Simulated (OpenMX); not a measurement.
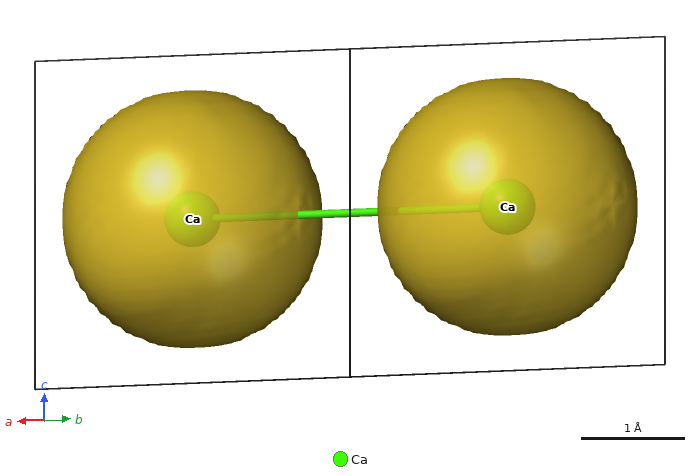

*Ca. Isosurface of the valence pseudo-density at 0.1 e/Å³ (yellow), seen along [110]. Sticks mark near contacts.*

Space group P-1; a structure from a database of computed crystals, not necessarily the ambient phase; changed on purpose from its base cell (cell strained at random at fixed volume).

All numbers below come from OpenMX Kohn-Sham DFT of a periodic cell, LDA, OpenMX 2013 LDA set in OpenMX.

Core electrons are replaced by pseudopotentials, and the valence fields are smoothed inside the atomic spheres.

```cif
data_structure
_symmetry_space_group_name_H-M 'P 1'
_symmetry_Int_Tables_number 1
_cell_length_a 3.7434
_cell_length_b 3.7871
_cell_length_c 3.8681
_cell_angle_alpha 107.334
_cell_angle_beta 110.123
_cell_angle_gamma 109.926
_cell_volume 42.72
loop_
_atom_site_label
_atom_site_type_symbol
_atom_site_fract_x
_atom_site_fract_y
_atom_site_fract_z
_atom_site_occupancy
Ca1 Ca 0.50000 0.00000 0.50000 1
```

Question: How is the density connected at this value?

Answer: At this value the density breaks into separate islands; it holds about 80 % of the electrons treated as valence. It bridges none of the near contacts. It is pinched off along the shortest Ca–Ca (3.74 Å), Ca–Ca (3.79 Å) and Ca–Ca (3.87 Å) contacts. On the grid the lowest density along these lines, outside the cores, is 0.05 e/Å³ (Ca–Ca, 3.74 Å), 0.04 e/Å³ (Ca–Ca, 3.79 Å) and 0.05 e/Å³ (Ca–Ca, 3.87 Å).

The OpenMX run behind this took 94 s on one thread of Intel Xeon at 2.7 GHz. The host was shared, so the time is rough.
